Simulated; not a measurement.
**BH₃ (singlet): one geometry, many settings at distance B1–H2 = 2.642 Å**

Aim: run BH₃ (singlet) at one geometry under a spread of methods and options, and see what each costs and gives.

Program: an electronic-structure code, Gaussian basis. Level of theory: the settings change from run to run. These are calculated values, not measurements.

18 further runs of the same task are left out: 4 for a known fault of the program, 10 that didn't finish, 4 set aside as unsound or not needed.

**1. The geometry**

The geometry derives from a PBE0/def2-TZVP stationary point (not a proven minimum). One bond is set to the value named and the two fragments are kept rigid.

4 atoms, charge 0, spin multiplicity 1.

Atoms are counted from 1 here; the program's logs count them from 0.

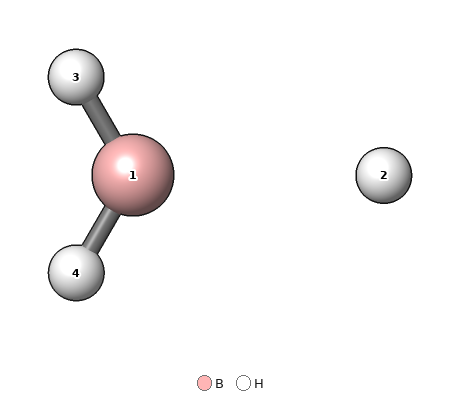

The structure; boron pink, hydrogen white; atoms are numbered from 1 in the order of the file.

**2. BCCD on UHF/aug-cc-pVDZ**

Contents of in.yaml:

```yaml
crystal:
  periodic: [false, false, false]
  atoms:
    - {symbol: B, position_ang: [-0.105526, -0.001287, 0.000023]}
    - {symbol: H, position_ang: [2.536278, 0.030936, -0.000548]}
    - {symbol: H, position_ang: [-0.714820, 1.024925, -0.002814]}
    - {symbol: H, position_ang: [-0.689607, -1.042056, 0.003118]}
basis:
  gaussian: {orbitals: aug-cc-pVDZ}
magnetization: {spin_polarized: true, initial_magnetization: 0}
correlation: {method: bccd, electrons: valence}
output: {forces: true}
```

Started as:

```console
$ dft run in.yaml --threads 1 --pin off --events-out ev --progress --plain --max-ram 2393MiB
```

The program printed:

```text
Functional definition: HF
  name "HF"
  cite "Fock, Z. Phys. 61, 126 (1930) doi:10.1007/BF01340294"
  parent pbe
  exchange = exact_x
  correlation = 0
479 factors; integrals over basis functions are off by at most 7.3e-4 eV
mean field evaluation 1: about -712.2681 eV, gradient 7.9e0 eV
mean field evaluation 2: about -712.2667 eV, gradient 7.9e0 eV
mean field evaluation 4: about -713.0527 eV, gradient 9.5e-1 eV
mean field evaluation 8: about -713.0641 eV, gradient 2.6e-4 eV
mean field evaluation 16: about -714.5061 eV, gradient 8.7e-5 eV
mean field evaluation 32: about -713.0661 eV, gradient 1.2e-1 eV
mean field evaluation 64: about -711.3938 eV, gradient 6.5e0 eV
mean field evaluation 96: about -712.7224 eV, gradient 1.6e-2 eV
mean field evaluation 128: about -712.7006 eV, gradient 8.2e-1 eV
mean field evaluation 160: about -713.0641 eV, gradient 3.5e-2 eV
mean field evaluation 192: about -714.5061 eV, gradient 3.8e-4 eV
mean field -714.50607208 eV, -26.2576138392 hartree, gradient 1.0e-6 eV, S^2 0.868796; 7 other end points of the search recorded, 0 dependent functions left out
determinant -714.50607208 eV, -26.2576138392 hartree, with singles and doubles -717.18878329 eV, -26.3562016580 hartree
determinant -712.72240677 eV, -26.1920653482 hartree, with singles and doubles -715.32715003 eV, -26.2877878976 hartree
1 core orbitals not correlated: weight in the atoms' cores, before any rotation towards them, 1.000 or more for the frozen orbitals, at most 0.000 for the correlated occupied ones
reference -714.50607208 eV, -26.2576138392 hartree; 3, 3 occupied and 46, 46 virtual orbitals, 479 factors
second order -1.95299096 eV of doubles, -0.00000000 eV of singles
cycle   1  -2.76108589 eV  change   -2.2e-1 eV  update   4.8e-2
cycle   2  -2.75072914 eV  change    1.0e-2 eV  update   2.8e-2
cycle   3  -2.74446366 eV  change    6.3e-3 eV  update   1.7e-2
cycle   4  -2.74287454 eV  change    1.6e-3 eV  update   1.1e-2
cycle   5  -2.74986789 eV  change   -7.0e-3 eV  update   7.4e-3
cycle   6  -2.77700875 eV  change   -2.7e-2 eV  update   6.1e-3
cycle   7  -2.78679070 eV  change   -9.8e-3 eV  update   6.1e-3
cycle   8  -2.77937063 eV  change    7.4e-3 eV  update   6.1e-3
cycle   9  -2.91440809 eV  change   -1.4e-1 eV  update   4.6e-3
cycle  10  -2.81294771 eV  change    1.0e-1 eV  update   1.1e-2
cycle  11  -2.92589612 eV  change   -1.1e-1 eV  update   4.1e-3
cycle  12  -2.84977628 eV  change    7.6e-2 eV  update   1.0e-2
cycle  13  -2.80496161 eV  change    4.5e-2 eV  update   5.0e-3
cycle  14  -2.78791931 eV  change    1.7e-2 eV  update   2.0e-3
cycle  15  -2.79218037 eV  change   -4.3e-3 eV  update   9.5e-4
cycle  16  -2.77981019 eV  change    1.2e-2 eV  update   9.5e-4
cycle  17  -2.77764472 eV  change    2.2e-3 eV  update   3.0e-4
cycle  18  -2.78078796 eV  change   -3.1e-3 eV  update   2.5e-4
cycle  19  -2.78061700 eV  change    1.7e-4 eV  update   2.4e-4
cycle  20  -2.77937113 eV  change    1.2e-3 eV  update   1.4e-4
cycle  21  -2.77900249 eV  change    3.7e-4 eV  update   3.1e-5
cycle  22  -2.77905825 eV  change   -5.6e-5 eV  update   1.5e-5
cycle  23  -2.77909206 eV  change   -3.4e-5 eV  update   6.5e-6
cycle  24  -2.77908553 eV  change    6.5e-6 eV  update   4.4e-6
cycle  25  -2.77909639 eV  change   -1.1e-5 eV  update   1.9e-6
cycle  26  -2.77910176 eV  change   -5.4e-6 eV  update   1.1e-6
cycle  27  -2.77910151 eV  change    2.4e-7 eV  update   6.2e-7
the calculation of the forces begins
Total energy: -717.28517359 eV, -26.3597439360 hartree
Atom 0 at    -0.105526    -0.001287     0.000023 Å, force     0.969186     0.011822    -0.000209 eV/Å
Atom 1 at     2.536278     0.030936    -0.000548 Å, force    -1.607364    -0.019606     0.000347 eV/Å
Atom 2 at    -0.714820     1.024925    -0.002814 Å, force     0.313908     0.428586    -0.001288 eV/Å
Atom 3 at    -0.689607    -1.042056     0.003118 Å, force     0.324269    -0.420802     0.001150 eV/Å
Dipole moment:    -0.279116    -0.003405     0.000060 e Å
```

It took 3 s on 1 thread of Intel Xeon 6975P-C, shared host; peak memory 0.25 GiB.

From the report: ⟨S²⟩ of the determinant 0.869 (pure singlet: 0.00); correlation -2.7791 eV; largest double amplitude 0.32. The determinant is far from a pure spin state, so its energy mixes those of several spin states (harmless only where they are near-degenerate, as at dissociation).

**3. CCSDT/6-31G***

Edit in.yaml of step 2 so:

```diff
@@ -8,5 +8,6 @@
 basis:
-  gaussian: {orbitals: aug-cc-pVDZ}
+  gaussian: {orbitals: "6-31G*", fitting: {mean_field: def2-universal-jkfit}, point_charges: [{charge: 0.50, position_ang: [5.159, -0.033, -0.933]}]}
 magnetization: {spin_polarized: true, initial_magnetization: 0}
-correlation: {method: bccd, electrons: valence}
+hamiltonian: {xc: {name: r2SCAN}}
+correlation: {method: ccsdt, electrons: outside_noble_gas}
 output: {forces: true}
```

The command is unchanged.

The program printed:

```text
Functional definition: r2SCAN
  name "r2SCAN"
  cite "Furness, Kaplan, Ning, Perdew & Sun, J. Phys. Chem. Lett. 11, 8208 (2020) doi:10.1021/acs.jpclett.0c02405"
  cite "Furness, Kaplan, Ning, Perdew & Sun, J. Phys. Chem. Lett. 11, 9248 (2020) doi:10.1021/acs.jpclett.0c03077"
  parent r2scan
  parameter k0 = 0.174
  parameter k1 = 0.065
  parameter a1 = 4.9479
  exchange = r2scan_x(k0 = k0, k1 = k1, a1 = a1)
  correlation = r2scan_c
129 factors; integrals over basis functions are off by at most 1.7e-1 eV
mean field evaluation 1: about -717.4672 eV, gradient 9.6e0 eV
mean field evaluation 2: about -717.4683 eV, gradient 9.6e0 eV
mean field evaluation 4: about -718.6744 eV, gradient 2.9e0 eV
mean field evaluation 8: about -718.7896 eV, gradient 2.4e-1 eV
mean field evaluation 16: about -718.7911 eV, gradient 3.8e-6 eV
mean field evaluation 32: about -719.1443 eV, gradient 3.0e-2 eV
mean field -719.14427204 eV, -26.4280645440 hartree, gradient 9.3e-7 eV, S^2 0.631980; 5 other end points of the search recorded, 0 dependent functions left out
1 core orbitals not correlated: weight in the atoms' cores, before any rotation towards them, 1.000 or more for the frozen orbitals, at most 0.000 for the correlated occupied ones
reference -714.16261156 eV, -26.2449918980 hartree; 3, 3 occupied and 17, 17 virtual orbitals, 129 factors
second order -1.70792158 eV of doubles, -0.12435500 eV of singles
cycle   1  -2.16616118 eV  change   -3.3e-1 eV  update   5.2e-2
cycle   2  -2.34663814 eV  change   -1.8e-1 eV  update   2.7e-2
cycle   3  -2.36540674 eV  change   -1.9e-2 eV  update   2.0e-2
cycle   4  -2.38726598 eV  change   -2.2e-2 eV  update   1.9e-2
cycle   5  -2.42598378 eV  change   -3.9e-2 eV  update   1.8e-2
cycle   6  -2.66153810 eV  change   -2.4e-1 eV  update   1.6e-2
cycle   7  -2.62030282 eV  change    4.1e-2 eV  update   1.6e-2
cycle   8  -2.76683316 eV  change   -1.5e-1 eV  update   8.5e-3
cycle   9  -2.66109764 eV  change    1.1e-1 eV  update   1.5e-2
cycle  10  -2.67527976 eV  change   -1.4e-2 eV  update   2.2e-3
cycle  11  -2.68429897 eV  change   -9.0e-3 eV  update   8.4e-4
cycle  12  -2.68006474 eV  change    4.2e-3 eV  update   4.6e-4
cycle  13  -2.68040860 eV  change   -3.4e-4 eV  update   1.1e-4
cycle  14  -2.68074413 eV  change   -3.4e-4 eV  update   4.1e-5
cycle  15  -2.68064492 eV  change    9.9e-5 eV  update   3.6e-5
cycle  16  -2.68055711 eV  change    8.8e-5 eV  update   1.8e-5
cycle  17  -2.68056911 eV  change   -1.2e-5 eV  update   1.2e-5
cycle  18  -2.68057911 eV  change   -1.0e-5 eV  update   7.9e-6
cycle  19  -2.68058983 eV  change   -1.1e-5 eV  update   4.0e-6
cycle  20  -2.68059012 eV  change   -2.9e-7 eV  update   1.6e-6
cycle  21  -2.68058934 eV  change    7.8e-7 eV  update   9.0e-7
cycle  22  -2.68058901 eV  change    3.3e-7 eV  update   5.9e-7
cycle  23  -2.68058789 eV  change    1.1e-6 eV  update   3.3e-7
cycle  24  -2.68058791 eV  change   -1.5e-8 eV  update   1.5e-7
WARN: these amplitudes may be one of several solutions (largest doubles amplitude 0.53, level shift 0.00 eV)
the calculation of the forces begins
Total energy: -716.84319947 eV, -26.3435016866 hartree
Atom 0 at    -0.105526    -0.001287     0.000023 Å, force     0.541686     0.007291    -0.013498 eV/Å
Atom 1 at     2.536278     0.030936    -0.000548 Å, force    -1.357718    -0.018177    -0.018020 eV/Å
Atom 2 at    -0.714820     1.024925    -0.002814 Å, force     0.433717     0.277927     0.004774 eV/Å
Atom 3 at    -0.689607    -1.042056     0.003118 Å, force     0.439347    -0.268284     0.006183 eV/Å
Dipole moment:    -0.330037    -0.003340     0.005405 e Å
```

Wall time 2.8 s (1 thread of Intel Xeon 6975P-C, shared host).

From the report: ⟨S²⟩ of the determinant 0.632 (pure singlet: 0.00); correlation -2.6806 eV; T1 0.101; largest double amplitude 0.53. The determinant is far from a pure spin state, so its energy mixes those of several spin states (harmless only where they are near-degenerate, as at dissociation). The orbitals are Kohn-Sham ones, so correlation energy and T1 don't compare with those on Hartree-Fock orbitals. The report flags that the cluster equations may have other roots.

**4. CASSCF(2,4)/def2-SVP**

Contents of in.yaml:

```yaml
crystal:
  periodic: [false, false, false]
  atoms:
    - {symbol: B, position_ang: [-0.105526, -0.001287, 0.000023]}
    - {symbol: H, position_ang: [2.536278, 0.030936, -0.000548]}
    - {symbol: H, position_ang: [-0.714820, 1.024925, -0.002814]}
    - {symbol: H, position_ang: [-0.689607, -1.042056, 0.003118]}
basis:
  gaussian: {orbitals: def2-SVP, point_charges: [{charge: 0.50, position_ang: [7.245, 0.103, 0.760]}]}
correlation: {active_space: {window: {electrons: 2, orbitals: 4}, states: [{multiplicity: 1, weights: [0.5, 1, 1, 0.5]}, {multiplicity: 3, weights: [1]}], root: 2}}
scf: {lower_state_search: light}
output: {forces: true}
```

Launched as before.

The program printed:

```text
Functional definition: HF
  name "HF"
  cite "Fock, Z. Phys. 61, 126 (1930) doi:10.1007/BF01340294"
  parent pbe
  exchange = exact_x
  correlation = 0
501 factors; integrals over basis functions are off by at most 1.6e-7 eV
mean field evaluation 1: about -711.2951 eV, gradient 1.4e1 eV
mean field evaluation 2: about -711.2942 eV, gradient 1.4e1 eV
mean field evaluation 4: about -712.5094 eV, gradient 1.4e0 eV
mean field evaluation 8: about -712.5227 eV, gradient 2.9e-4 eV
mean field -712.52274242 eV, -26.1847278188 hartree, gradient 1.9e-6 eV, S^2 0.000000; 1 other end points of the search recorded, 0 dependent functions left out
reference -712.52274242 eV, -26.1847278188 hartree; 4, 4 occupied and 25, 25 virtual orbitals, 501 factors
state -714.02842402 eV, -26.2400605970 hartree
state -711.69006118 eV, -26.1541273476 hartree
state -707.43960784 eV, -25.9979260682 hartree
state -704.17515748 eV, -25.8779597303 hartree
state -713.09159324 eV, -26.2056327006 hartree
the calculation of the forces begins
Total energy: -707.43960784 eV, -25.9979260682 hartree
Atom 0 at    -0.105526    -0.001287     0.000023 Å, force    -3.897147    -0.047445    -0.014468 eV/Å
Atom 1 at     2.536278     0.030936    -0.000548 Å, force     0.949039     0.012498     0.045063 eV/Å
Atom 2 at    -0.714820     1.024925    -0.002814 Å, force     1.543098     0.659924    -0.001158 eV/Å
Atom 3 at    -0.689607    -1.042056     0.003118 Å, force     1.558314    -0.622497     0.002518 eV/Å
Dipole moment:    -2.075528    -0.025361    -0.001034 e Å
```

Wall time 0.27 s (1 thread of Intel Xeon 6975P-C, shared host).

From the report: 16 determinants; active occupations (of the averaged states) 1.22, 0.40, 0.25, 0.13.

**5. BCCD on RHF/cc-pVTZ**

Contents of in.yaml:

```yaml
crystal:
  periodic: [false, false, false]
  atoms:
    - {symbol: B, position_ang: [-0.105526, -0.001287, 0.000023]}
    - {symbol: H, position_ang: [2.536278, 0.030936, -0.000548]}
    - {symbol: H, position_ang: [-0.714820, 1.024925, -0.002814]}
    - {symbol: H, position_ang: [-0.689607, -1.042056, 0.003118]}
basis:
  gaussian: {orbitals: cc-pVTZ}
magnetization: {spin_polarized: false}
correlation: {method: bccd, electrons: outside_noble_gas}
```

Same command.

The program printed:

```text
Functional definition: HF
  name "HF"
  cite "Fock, Z. Phys. 61, 126 (1930) doi:10.1007/BF01340294"
  parent pbe
  exchange = exact_x
  correlation = 0
392 factors; integrals over basis functions are off by at most 1.4e-3 eV
mean field evaluation 1: about -712.2330 eV, gradient 1.3e1 eV
mean field evaluation 2: about -712.2301 eV, gradient 1.3e1 eV
mean field evaluation 4: about -713.2170 eV, gradient 1.5e0 eV
mean field evaluation 8: about -713.2310 eV, gradient 2.1e-4 eV
mean field evaluation 16: about -713.2307 eV, gradient 2.1e-1 eV
mean field evaluation 32: about -708.1713 eV, gradient 4.3e0 eV
mean field -713.23096620 eV, -26.2107545624 hartree, gradient 3.5e-6 eV, S^2 0.000000; 1 other end points of the search recorded, 0 dependent functions left out; unrestricted orbitals would lower it
unrestricted determinant -714.69802582 eV, -26.2646680091 hartree, S^2 0.8700
1 core orbitals not correlated: weight in the atoms' cores, before any rotation towards them, 1.000 or more for the frozen orbitals, at most 0.000 for the correlated occupied ones
reference -713.23096620 eV, -26.2107545624 hartree; 3, 3 occupied and 68, 68 virtual orbitals, 392 factors
second order -3.38549227 eV of doubles, -0.00000000 eV of singles
cycle   1  -3.96903406 eV  change   -6.0e-1 eV  update   1.2e-1
cycle   2  -4.34405016 eV  change   -3.8e-1 eV  update   6.5e-2
cycle   3  -4.58548027 eV  change   -2.4e-1 eV  update   4.5e-2
cycle   4  -4.53759981 eV  change    4.8e-2 eV  update   1.0e-2
cycle   5  -4.55132453 eV  change   -1.4e-2 eV  update   5.2e-3
cycle   6  -4.55405346 eV  change   -2.7e-3 eV  update   1.7e-3
cycle   7  -4.55214158 eV  change    1.9e-3 eV  update   4.1e-4
cycle   8  -4.55246454 eV  change   -3.2e-4 eV  update   9.2e-5
cycle   9  -4.55259456 eV  change   -1.3e-4 eV  update   3.4e-5
cycle  10  -4.55252470 eV  change    7.0e-5 eV  update   1.8e-5
cycle  11  -4.55253353 eV  change   -8.8e-6 eV  update   3.3e-6
cycle  12  -4.55253315 eV  change    3.8e-7 eV  update   8.4e-7
WARN: these amplitudes may be one of several solutions (largest doubles amplitude 0.38, level shift 0.15 eV)
Total energy: -717.78349934 eV, -26.3780570697 hartree
```

Wall time 0.69 s (1 thread of Intel Xeon 6975P-C, shared host).

From the report: correlation -4.5525 eV; largest double amplitude 0.38. The report flags that the cluster equations may have other roots.

**6. CCSDTQ on UHF/STO-3G**

Edit in.yaml of step 5 so:

```diff
@@ -8,4 +8,6 @@
 basis:
-  gaussian: {orbitals: cc-pVTZ}
-magnetization: {spin_polarized: false}
-correlation: {method: bccd, electrons: outside_noble_gas}
+  gaussian: {orbitals: STO-3G}
+magnetization: {spin_polarized: true, initial_magnetization: 0}
+correlation: {method: ccsdtq, electrons: outside_noble_gas, diis_vectors: 4}
+scf: {lower_state_search: full}
+output: {forces: true}
```

Launched as before.

The program printed:

```text
Functional definition: HF
  name "HF"
  cite "Fock, Z. Phys. 61, 126 (1930) doi:10.1007/BF01340294"
  parent pbe
  exchange = exact_x
  correlation = 0
108 factors; integrals over basis functions are off by at most 3.5e-8 eV
mean field evaluation 1: about -696.0563 eV, gradient 1.3e1 eV
mean field evaluation 2: about -696.0481 eV, gradient 1.3e1 eV
mean field evaluation 4: about -700.4419 eV, gradient 1.6e0 eV
mean field evaluation 8: about -700.4707 eV, gradient 2.1e-2 eV
mean field evaluation 16: about -704.2363 eV, gradient 4.8e-1 eV
mean field evaluation 32: about -704.2201 eV, gradient 9.7e-7 eV
mean field evaluation 64: about -704.2490 eV, gradient 8.5e-3 eV
mean field evaluation 96: about -700.5014 eV, gradient 3.1e0 eV
mean field evaluation 128: about -702.0604 eV, gradient 1.4e-3 eV
mean field evaluation 160: about -695.6352 eV, gradient 1.8e-2 eV
mean field evaluation 192: about -702.0604 eV, gradient 6.1e-5 eV
mean field evaluation 224: about -702.0708 eV, gradient 9.0e-3 eV
mean field -704.22011526 eV, -25.8796118984 hartree, gradient 9.4e-7 eV, S^2 0.951305; 10 other end points of the search recorded, 0 dependent functions left out
determinant -704.22011526 eV, -25.8796118984 hartree, with singles and doubles -705.28417771 eV, -25.9187154719 hartree
determinant -702.06041564 eV, -25.8002444012 hartree, with singles and doubles -703.24247907 eV, -25.8436844311 hartree
determinant -700.47069281 eV, -25.7418231646 hartree, with singles and doubles -705.49501661 eV, -25.9264636587 hartree
1 core orbitals not correlated: weight in the atoms' cores, before any rotation towards them, 1.000 or more for the frozen orbitals, at most 0.000 for the correlated occupied ones
reference -704.22011526 eV, -25.8796118984 hartree; 3, 3 occupied and 4, 4 virtual orbitals, 108 factors
second order -0.67250438 eV of doubles, -0.00000000 eV of singles
cycle   1  -0.89652558 eV  change   -2.2e-1 eV  update   3.8e-2
cycle   2  -1.03303582 eV  change   -1.4e-1 eV  update   1.8e-2
cycle   3  -1.04786413 eV  change   -1.5e-2 eV  update   8.8e-3
cycle   4  -1.05197324 eV  change   -4.1e-3 eV  update   7.5e-3
cycle   5  -1.05871878 eV  change   -6.7e-3 eV  update   7.5e-3
cycle   6  -1.09653872 eV  change   -3.8e-2 eV  update   7.4e-3
cycle   7  -1.38023962 eV  change   -2.8e-1 eV  update   7.0e-3
cycle   8  -1.22526501 eV  change    1.5e-1 eV  update   9.8e-3
cycle   9  -1.30062175 eV  change   -7.5e-2 eV  update   3.5e-3
cycle  10  -1.29871515 eV  change    1.9e-3 eV  update   7.2e-4
cycle  11  -1.29981592 eV  change   -1.1e-3 eV  update   2.7e-4
cycle  12  -1.30008899 eV  change   -2.7e-4 eV  update   1.4e-4
cycle  13  -1.29932413 eV  change    7.6e-4 eV  update   6.8e-5
cycle  14  -1.29934323 eV  change   -1.9e-5 eV  update   3.2e-5
cycle  15  -1.29929697 eV  change    4.6e-5 eV  update   2.3e-5
cycle  16  -1.29933250 eV  change   -3.6e-5 eV  update   9.0e-6
cycle  17  -1.29934010 eV  change   -7.6e-6 eV  update   1.4e-6
cycle  18  -1.29933899 eV  change    1.1e-6 eV  update   4.7e-7
cycle  19  -1.29933698 eV  change    2.0e-6 eV  update   2.9e-7
cycle  20  -1.29933708 eV  change   -1.1e-7 eV  update   1.4e-7
cycle  21  -1.29933715 eV  change   -6.4e-8 eV  update   1.3e-7
cycle  22  -1.29933722 eV  change   -6.9e-8 eV  update   1.2e-7
cycle  23  -1.29933733 eV  change   -1.1e-7 eV  update   1.1e-7
cycle  24  -1.29933750 eV  change   -1.7e-7 eV  update   6.4e-8
cycle  25  -1.29933762 eV  change   -1.2e-7 eV  update   1.0e-7
cycle  26  -1.29933773 eV  change   -1.1e-7 eV  update   9.1e-8
cycle  27  -1.29933769 eV  change    4.4e-8 eV  update   6.9e-8
cycle  28  -1.29933792 eV  change   -2.3e-7 eV  update   5.1e-8
cycle  29  -1.29933783 eV  change    9.3e-8 eV  update   6.4e-8
cycle   1  -1.29933781 eV  update   3.5e-8
cycle   2  -1.29933780 eV  change    1.2e-8 eV  update   2.5e-8
WARN: these amplitudes may be one of several solutions (largest doubles amplitude 0.84, level shift 0.00 eV)
the calculation of the forces begins
Total energy: -705.51945306 eV, -25.9273616818 hartree
Atom 0 at    -0.105526    -0.001287     0.000023 Å, force     0.677341     0.008262    -0.000146 eV/Å
Atom 1 at     2.536278     0.030936    -0.000548 Å, force    -1.175054    -0.014333     0.000254 eV/Å
Atom 2 at    -0.714820     1.024925    -0.002814 Å, force     0.249601    -0.057990     0.000121 eV/Å
Atom 3 at    -0.689607    -1.042056     0.003118 Å, force     0.248112     0.064061    -0.000229 eV/Å
Dipole moment:     0.001828     0.000022    -0.000000 e Å
```

Wall time 46 s (1 thread of Intel Xeon 6975P-C, shared host).

From the report: ⟨S²⟩ of the determinant 0.951 (pure singlet: 0.00); correlation -1.2993 eV; T1 0.083; largest double amplitude 0.84. The determinant is far from a pure spin state, so its energy mixes those of several spin states (harmless only where they are near-degenerate, as at dissociation). The report flags that the cluster equations may have other roots.

**7. The runs in one table**

 † marks a result that the program doubts.

| level | correlated | functions | energy (eV) | time |
| --- | --- | --- | --- | --- |
| BCCD on UHF/aug-cc-pVDZ | valence | 50 | -717.2852 | 3 s |
| CCSDT/6-31G* (beside a point charge, on r2SCAN orbitals) † | outside noble gas | 21 | -716.8432 | 2.8 s |
| CASSCF(2,4)/def2-SVP (excited root 2 of an average, beside a point charge) |  | 29 | -707.4396 | 0.27 s |
| BCCD on RHF/cc-pVTZ † | outside noble gas | 72 | -717.7835 | 0.69 s |
| CCSDTQ on UHF/STO-3G † | outside noble gas | 8 | -705.5195 | 46 s |

**8. What came out**

| quantity | value |
| --- | --- |
| runs | 5 |
| quickest | CASSCF(2,4)/def2-SVP (excited root 2 of an average, beside a point charge), 0.27 s |
| slowest | CCSDTQ on UHF/STO-3G †, 46 s |

In words: Total energies in different bases, with other cores or another treatment of relativity can't be set against each other. CCSDTQ on UHF/STO-3G † took 169 times as long as CASSCF(2,4)/def2-SVP (excited root 2 of an average, beside a point charge); the jobs differ in more than the method.
